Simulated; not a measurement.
**BFH2OSiZn: single points with varied inputs**

Aim: run BFH2OSiZn under a spread of inputs, and see what each costs and gives.

The runs use an electronic-structure code, Gaussian basis; the settings change from run to run.

### Step 1. The geometry

An earlier PBE0-D4 in a triple-zeta def2 set relaxation fixed the geometry.

SMILES `F[B]1O[SiH2][Zn]1`, 7 atoms, charge 0, spin multiplicity 1.

Atoms are counted from 1 here; the program's logs count them from 0.

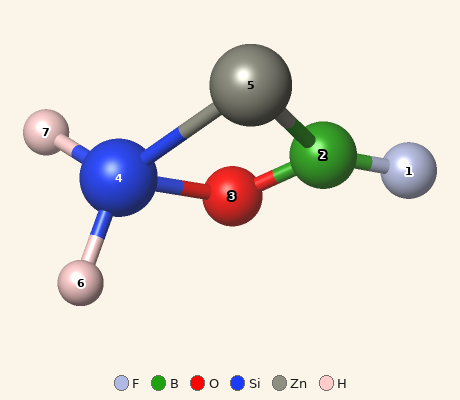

The geometry (fluorine light blue, boron green, oxygen red, silicon blue, zinc grey, hydrogen pink); atoms are numbered from 1 in the order of the file.

### Step 2. BLYP/def2-mTZVP

Options: a point charge of 2.00 e beside it.

File in.yaml:

```yaml
crystal:
  periodic: [false, false, false]
  atoms:
    - {symbol: F, position_ang: [0.243722, -2.271397, 1.514020]}
    - {symbol: B, position_ang: [0.473525, -1.245527, 0.724014]}
    - {symbol: O, position_ang: [-0.497768, -0.357913, 0.406716]}
    - {symbol: Si, position_ang: [-0.234355, 1.001491, -0.628121]}
    - {symbol: Zn, position_ang: [1.875298, -0.173651, -0.464570]}
    - {symbol: H, position_ang: [-0.632110, 2.190690, 0.176153]}
    - {symbol: H, position_ang: [-1.228311, 0.856297, -1.728223]}
basis:
  gaussian: {orbitals: def2-mTZVP, point_charges: [{charge: 2.00, position_ang: [6.033, 0.225, 0.304]}]}
hamiltonian: {xc: {name: BLYP}}
output: {forces: true}
```

On the command line:

```
> dft run in.yaml --threads 4 --pin off --events-out ev --progress --plain --max-ram 10444MiB
```

Standard output:

```text
Functional definition: BLYP
  name "BLYP"
  cite "Becke, Phys. Rev. A 38, 3098 (1988) doi:10.1103/PhysRevA.38.3098"
  cite "Lee, Yang & Parr, Phys. Rev. B 37, 785 (1988) doi:10.1103/PhysRevB.37.785"
  parameter beta = 0.0042
  parameter a = 0.04918
  parameter b = 0.132
  parameter c = 0.2533
  parameter d = 0.349
  exchange = b88_x(beta = beta)
  correlation = lyp_c(a = a, b = b, c = c, d = d)
1149 factors; their error is unknown
mean field evaluation 1: about -61764.5788 eV, gradient 8.6e1 eV
mean field evaluation 2: about -61592.1182 eV, gradient 2.5e2 eV
mean field evaluation 4: about -61770.0677 eV, gradient 5.6e1 eV
mean field evaluation 8: about -61775.8735 eV, gradient 1.1e0 eV
mean field evaluation 16: about -61775.8660 eV, gradient 1.9e-3 eV
mean field -61775.86597162 eV, -2270.2212012711 hartree, gradient 4.7e-5 eV, S^2 0.000000; 0 other end points of the search recorded, 0 dependent functions left out
the calculation of the forces begins
reference -61775.86632058 eV, -2270.2212140951 hartree; 34, 34 occupied and 89, 89 virtual orbitals, 1149 factors
Total energy: -61775.86632058 eV, -2270.2212140951 hartree
Atom 0 at     0.243722    -2.271397     1.514020 Å, force     0.255470    -0.396605     0.208462 eV/Å
Atom 1 at     0.473525    -1.245527     0.724014 Å, force    -0.480190    -0.887583     0.848691 eV/Å
Atom 2 at    -0.497768    -0.357913     0.406716 Å, force     0.727114    -0.072857    -0.230564 eV/Å
Atom 3 at    -0.234355     1.001491    -0.628121 Å, force    -0.864544     1.350069    -0.706030 eV/Å
Atom 4 at     1.875298    -0.173651    -0.464570 Å, force     0.367474     0.117470    -0.083710 eV/Å
Atom 5 at    -0.632110     2.190690     0.176153 Å, force     0.144069     0.033243     0.090629 eV/Å
Atom 6 at    -1.228311     0.856297    -1.728223 Å, force     0.114639    -0.089139    -0.097035 eV/Å
Dipole moment:    -0.553560     0.201789    -0.215957 e Å
```

Run time: 1.4 s. Hardware: 4 threads of Arm Neoverse V2, shared host; peak memory 0.42 GiB.

Largest force 1.752 eV/Å, dipole 3.01 D.

### Step 3. B3LYP5/aug-cc-pVDZ

Options: charge -1, multiplicity 2, atoms shaken by 0.08 Å.

File in.yaml:

```yaml
crystal:
  periodic: [false, false, false]
  atoms:
    - {symbol: F, position_ang: [0.330770, -2.167072, 1.600712]}
    - {symbol: B, position_ang: [0.408252, -1.213892, 0.758084]}
    - {symbol: O, position_ang: [-0.387397, -0.375019, 0.402536]}
    - {symbol: Si, position_ang: [-0.359349, 0.952732, -0.604532]}
    - {symbol: Zn, position_ang: [1.947452, -0.163969, -0.262357]}
    - {symbol: H, position_ang: [-0.588929, 2.138886, 0.200593]}
    - {symbol: H, position_ang: [-1.305628, 0.900315, -1.810985]}
basis:
  gaussian: {orbitals: aug-cc-pVDZ}
total_charge: -1
magnetization: {spin_polarized: true, initial_magnetization: 1}
hamiltonian: {xc: {name: B3LYP5}}
output: {forces: true}
```

The command is unchanged.

Standard output:

```text
Functional definition: B3LYP5
  name "B3LYP5"
  cite "Stephens, Devlin, Chabalowski & Frisch, J. Phys. Chem. 98, 11623 (1994) doi:10.1021/j100096a001"
  cite "Becke, Phys. Rev. A 38, 3098 (1988) doi:10.1103/PhysRevA.38.3098"
  cite "Lee, Yang & Parr, Phys. Rev. B 37, 785 (1988) doi:10.1103/PhysRevB.37.785"
  cite "Vosko, Wilk & Nusair, Can. J. Phys. 58, 1200 (1980) doi:10.1139/p80-159"
  parameter a0 = 0.2
  parameter ax = 0.72
  parameter ac = 0.81
  exchange = (1 - a0 - ax)*slater_x + ax*b88_x + a0*exact_x
  correlation = (1 - ac)*vwn5_c + ac*lyp_c
1724 factors; integrals over basis functions are off by at most 5.1e-4 eV
mean field evaluation 1: about -61764.9982 eV, gradient 3.1e1 eV
mean field evaluation 2: about -61759.0053 eV, gradient 6.0e1 eV
mean field evaluation 4: about -61767.8980 eV, gradient 1.9e0 eV
mean field evaluation 8: about -61767.9776 eV, gradient 2.6e-1 eV
mean field evaluation 16: about -61767.9780 eV, gradient 2.3e-3 eV
mean field evaluation 32: about -61767.6010 eV, gradient 2.7e0 eV
mean field -61767.97798701 eV, -2269.9313231833 hartree, gradient 1.8e-5 eV, S^2 0.754463; 8 other end points of the search recorded, 0 dependent functions left out
the calculation of the forces begins
reference -61767.97823070 eV, -2269.9313321390 hartree; 35, 34 occupied and 138, 139 virtual orbitals, 1724 factors
Total energy: -61767.97823070 eV, -2269.9313321390 hartree
Atom 0 at     0.330770    -2.167072     1.600712 Å, force    -1.232316    -2.983027     2.916475 eV/Å
Atom 1 at     0.408252    -1.213892     0.758084 Å, force     7.233480    -2.525641    -0.951351 eV/Å
Atom 2 at    -0.387397    -0.375019     0.402536 Å, force    -8.422677     3.196981     0.265315 eV/Å
Atom 3 at    -0.359349     0.952732    -0.604532 Å, force     2.103671     1.584436    -3.061358 eV/Å
Atom 4 at     1.947452    -0.163969    -0.262357 Å, force     1.568826     0.283873    -0.612385 eV/Å
Atom 5 at    -0.588929     2.138886     0.200593 Å, force    -0.851633     0.650403     0.687918 eV/Å
Atom 6 at    -1.305628     0.900315    -1.810985 Å, force    -0.399350    -0.207025     0.755386 eV/Å
Dipole moment:    -0.833102    -0.298894     0.231113 e Å
```

Wall time 19 s (4 threads of Arm Neoverse V2, shared host); peak memory 0.87 GiB.

Largest force 9.013 eV/Å, ⟨S²⟩ 0.754.

### Step 4. B97M-V/def2-SVP

Options: the search for lower states set to full.

File in.yaml:

```yaml
crystal:
  periodic: [false, false, false]
  atoms:
    - {symbol: F, position_ang: [0.243722, -2.271397, 1.514020]}
    - {symbol: B, position_ang: [0.473525, -1.245527, 0.724014]}
    - {symbol: O, position_ang: [-0.497768, -0.357913, 0.406716]}
    - {symbol: Si, position_ang: [-0.234355, 1.001491, -0.628121]}
    - {symbol: Zn, position_ang: [1.875298, -0.173651, -0.464570]}
    - {symbol: H, position_ang: [-0.632110, 2.190690, 0.176153]}
    - {symbol: H, position_ang: [-1.228311, 0.856297, -1.728223]}
basis:
  gaussian: {orbitals: def2-SVP}
hamiltonian: {xc: {name: B97M-V}}
scf: {lower_state_search: full}
output: {forces: true}
```

The command is unchanged.

Standard output:

```text
Functional definition: B97M-V
  name "B97M-V"
  cite "Mardirossian & Head-Gordon, J. Chem. Phys. 142, 074111 (2015) doi:10.1063/1.4907719"
  cite "Becke, J. Chem. Phys. 107, 8554 (1997) doi:10.1063/1.475007"
  cite "Vydrov & Van Voorhis, J. Chem. Phys. 133, 244103 (2010) doi:10.1063/1.3521275"
  # Of w^i u^j: cxij and so on, Table III.
  parameter cx00 = 1.000
  parameter cx01 = 1.308
  parameter cx02 = 1.901
  parameter cx10 = 0.416
  parameter cx11 = 3.070
  parameter css00 = 1.000
  parameter css02 = -1.855
  parameter css10 = -5.668
  parameter css32 = -20.497
  parameter css42 = -20.364
  parameter cos00 = 1.000
  parameter cos01 = 1.573
  parameter cos03 = -6.298
  parameter cos10 = 2.535
  parameter cos32 = -6.427
  parameter b = 6.0
  parameter c = 0.01
  gx(w, u) = cx00 + cx01*u + cx02*u^2 + (cx10 + cx11*u)*w
  gss(w, u) = css00 + css02*u^2 + css10*w + (css32*w^3 + css42*w^4)*u^2
  gos(w, u) = cos00 + cos01*u + cos03*u^3 + cos10*w + cos32*w^3*u^2
  exchange = spin_sum(e_x_unif_s*gx(b97_w, b97_u_x))
  correlation = spin_sum(e_c_pw_mod_same_spin*gss(b97_w, b97_u_same))
      + integral(e_c_pw_mod_opposite_spin*gos(b97_w_opposite, b97_u_opposite)) + vv10(b, c)
1115 factors; their error is unknown
mean field evaluation 1: about -61737.1457 eV, gradient 6.3e1 eV
mean field evaluation 2: about -61632.5217 eV, gradient 1.9e2 eV
mean field evaluation 4: about -61744.3992 eV, gradient 2.3e1 eV
mean field evaluation 8: about -61745.2495 eV, gradient 1.0e-1 eV
mean field evaluation 16: about -61745.1801 eV, gradient 4.5e-4 eV
mean field evaluation 32: about -61745.2495 eV, gradient 1.6e-1 eV
mean field -61745.18008236 eV, -2269.0935156403 hartree, gradient 2.3e-5 eV, S^2 0.000000; 2 other end points of the search recorded, 0 dependent functions left out
the calculation of the forces begins
reference -61745.18014422 eV, -2269.0935179137 hartree; 34, 34 occupied and 67, 67 virtual orbitals, 1115 factors
Total energy: -61745.18014422 eV, -2269.0935179137 hartree
Atom 0 at     0.243722    -2.271397     1.514020 Å, force    -0.012791    -0.055817     0.042889 eV/Å
Atom 1 at     0.473525    -1.245527     0.724014 Å, force     0.011977     0.051655    -0.038313 eV/Å
Atom 2 at    -0.497768    -0.357913     0.406716 Å, force     0.157916    -0.421160     0.244628 eV/Å
Atom 3 at    -0.234355     1.001491    -0.628121 Å, force     0.258802     0.408031    -0.366001 eV/Å
Atom 4 at     1.875298    -0.173651    -0.464570 Å, force    -0.172266    -0.083256     0.111123 eV/Å
Atom 5 at    -0.632110     2.190690     0.176153 Å, force    -0.095742     0.109180     0.087214 eV/Å
Atom 6 at    -1.228311     0.856297    -1.728223 Å, force    -0.147896    -0.008634    -0.081540 eV/Å
Dipole moment:     0.592601     0.143375    -0.285654 e Å
```

Wall time 9 s (4 threads of Arm Neoverse V2, shared host); peak memory 0.42 GiB.

Largest force 0.606 eV/Å, dipole 3.23 D.

### Step 5. LC-wPBE/def2-TZVPD

in.yaml, as its differences from that of step 4:

```diff
@@ -11,5 +11,3 @@
 basis:
-  gaussian: {orbitals: def2-SVP}
-hamiltonian: {xc: {name: B97M-V}}
-scf: {lower_state_search: full}
-output: {forces: true}
+  gaussian: {orbitals: def2-TZVPD}
+hamiltonian: {xc: {name: LC-wPBE}}
```

Launched as before.

Standard output:

```text
Functional definition: LC-wPBE
  name "LC-wPBE"
  cite "Vydrov & Scuseria, J. Chem. Phys. 125, 234109 (2006) doi:10.1063/1.2409292"
  cite "Heyd & Scuseria, J. Chem. Phys. 120, 7274 (2004) doi:10.1063/1.1668634"
  cite "Ernzerhof & Perdew, J. Chem. Phys. 109, 3313 (1998) doi:10.1063/1.476928"
  cite "Perdew, Burke & Ernzerhof, Phys. Rev. Lett. 77, 3865 (1996) doi:10.1103/PhysRevLett.77.3865"
  parent pbe
  parameter omega = 0.4/bohr
  exchange = pbe_x_sr(omega) + exact_x_lr(omega)
  correlation = pbe_c
1387 factors; their error is unknown
490 factors; integrals over basis functions are off by at most 4.0e-5 eV
mean field evaluation 1: about -61755.2353 eV, gradient 6.8e1 eV
mean field evaluation 2: about -61747.5215 eV, gradient 1.0e2 eV
mean field evaluation 4: about -61762.3734 eV, gradient 6.2e0 eV
mean field evaluation 8: about -61762.4345 eV, gradient 1.7e-1 eV
mean field evaluation 16: about -61762.3947 eV, gradient 5.1e-4 eV
mean field -61762.39465840 eV, -2269.7261396415 hartree, gradient 6.2e-5 eV, S^2 0.000000; 0 other end points of the search recorded, 0 dependent functions left out
reference -61762.39465841 eV, -2269.7261396418 hartree; 34, 34 occupied and 195, 195 virtual orbitals, 1387 factors
Total energy: -61762.39465841 eV, -2269.7261396418 hartree
```

Wall time 3.7 s (4 threads of Arm Neoverse V2, shared host); peak memory 0.48 GiB.

### Step 6. PBE/def2-mTZVP

This run has D3(BJ) dispersion, high accuracy.

in.yaml, as its differences from that of step 5:

```diff
@@ -11,3 +11,4 @@
 basis:
-  gaussian: {orbitals: def2-TZVPD}
-hamiltonian: {xc: {name: LC-wPBE}}
+  gaussian: {orbitals: def2-mTZVP}
+hamiltonian: {xc: {name: PBE}, dispersion: d3bj}
+accuracy: high
```

Same command.

Standard output:

```text
Functional definition: PBE
  name "PBE"
  cite "Perdew, Burke & Ernzerhof, Phys. Rev. Lett. 77, 3865 (1996) doi:10.1103/PhysRevLett.77.3865"
  parent pbe
  parameter kappa = 0.804
  parameter beta = 0.06672455060314922
  exchange = pbe_x(kappa = kappa, mu = beta*pi^2/3)
  correlation = pbe_c(beta = beta)
2487 factors; integrals over basis functions are off by at most 1.8e-8 eV
mean field evaluation 1: about -61743.7868 eV, gradient 9.1e1 eV
mean field evaluation 2: about -61556.9286 eV, gradient 2.6e2 eV
mean field evaluation 4: about -61751.4616 eV, gradient 5.8e1 eV
mean field evaluation 8: about -61757.2328 eV, gradient 3.0e-1 eV
mean field evaluation 16: about -61757.2262 eV, gradient 8.8e-4 eV
mean field -61757.22617234 eV, -2269.5362012821 hartree, gradient 3.7e-8 eV, S^2 0.000000; 0 other end points of the search recorded, 0 dependent functions left out
reference -61757.22617634 eV, -2269.5362014291 hartree; 34, 34 occupied and 89, 89 virtual orbitals, 2487 factors
Total energy: -61757.37820742 eV, -2269.5417884682 hartree
```

Run time: 4 s. Hardware: 4 threads of Arm Neoverse V2, shared host; peak memory 0.42 GiB.

(Continued in part 2 of 2.)
